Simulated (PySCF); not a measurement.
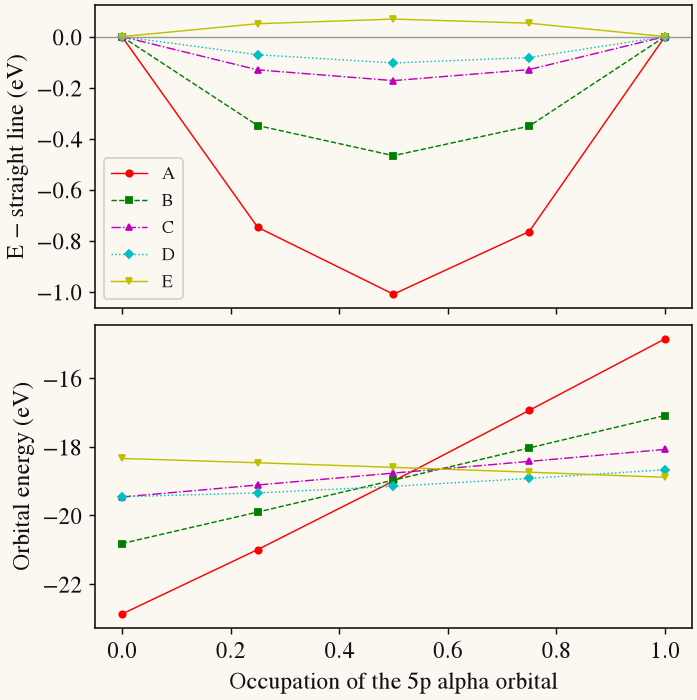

One 5p alpha orbital of Te⁺ ([Kr] 4d¹⁰ 5s² 5p³) is emptied in steps. The plot gives the energy less the straight line between the integer ends; the lower panel gives the orbital energy. PySCF, jorge-DZP-DKH, spin-free X2C-1e, unrestricted single determinants, no spin-orbit coupling. The curves are CAM-B3LYP, HF, LC-wPBE, TPSS and wB97X in some order.

Which curve is which method, and what does its shape mean?

Answer. A is TPSS: convex (delocalisation error), largest departure −1.0 eV, removal energy 18.96 eV, orbital energy from −14.9 eV when full to −22.9 eV when empty; B is CAM-B3LYP: convex (delocalisation error), largest departure −0.47 eV, removal energy 18.97 eV, orbital energy from −17.1 eV when full to −20.8 eV when empty; C is wB97X: convex (delocalisation error), largest departure −0.17 eV, removal energy 18.77 eV, orbital energy from −18.1 eV when full to −19.5 eV when empty; D is LC-wPBE: convex (delocalisation error), largest departure −0.10 eV, removal energy 19.13 eV, orbital energy from −18.7 eV when full to −19.5 eV when empty; E is HF: concave (localisation error), largest departure 0.069 eV, removal energy 18.61 eV, orbital energy from −18.9 eV when full to −18.3 eV when empty. The measured removal energy is 18.60 eV. The exact energy is a straight line between whole electron numbers.

Timing: 5 timed runs behind this took 0.36 to 13 s of wall time each (median 8.8 s), on one thread of Arm Neoverse N1. The hosts were shared, so the times are rough.
